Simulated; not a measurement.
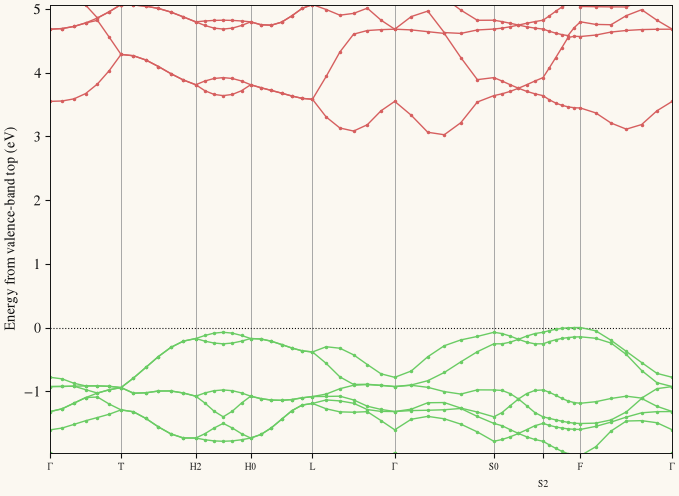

Band structure. Energies are counted from the top of the valence band. The path runs straight from each named point to the next. The path has few k points, so lines between them are rough.

What lattice type does the k path imply?

A rhombohedral lattice: the path Γ–T–H2–H0–L–Γ–S0–S2–F–Γ runs through the special points of its Brillouin zone.

Structure: FeCO$_{3}$, space group R-3c, 10 atoms in the cell; a = 4.90 Å, b = 4.90 Å, c = 4.90 Å, α = 52.79°, β = 52.79°, γ = 52.79°.

Computed with an electronic-structure code: DFT with PBE, PAW plane waves, Ueff = 5.47 eV on Fe d, no spin polarisation, 7×7×7 k mesh, 420 eV cutoff.

Read off the fundamental gap and say whether it is direct.

A wide-gap semiconductor or insulator. The gap along this path is 3.03 eV and indirect, from the valence-band top at F to the conduction-band bottom between Γ and S0; the smallest direct gap is 3.31 eV, between Γ and S0.

How much do the top valence band and the lowest conduction band disperse along the path?

The top valence band spans 0.9 eV and the lowest conduction band 1.3 eV.

What are the direct gaps at Γ, S2 and H2?

The direct gaps are 4.33 eV at Γ, 3.71 eV at S2 and 3.98 eV at H2.

How many bands meet at the valence-band top?

The top valence level at F is a single band, not degenerate (spin aside). The next level lies only 0.15 eV lower.

The cell is at 61 GPa in this functional.

Cost: the run behind this (10 atoms in its input) took 2.3 min of wall time on one thread (processor not recorded). The program was a development build.
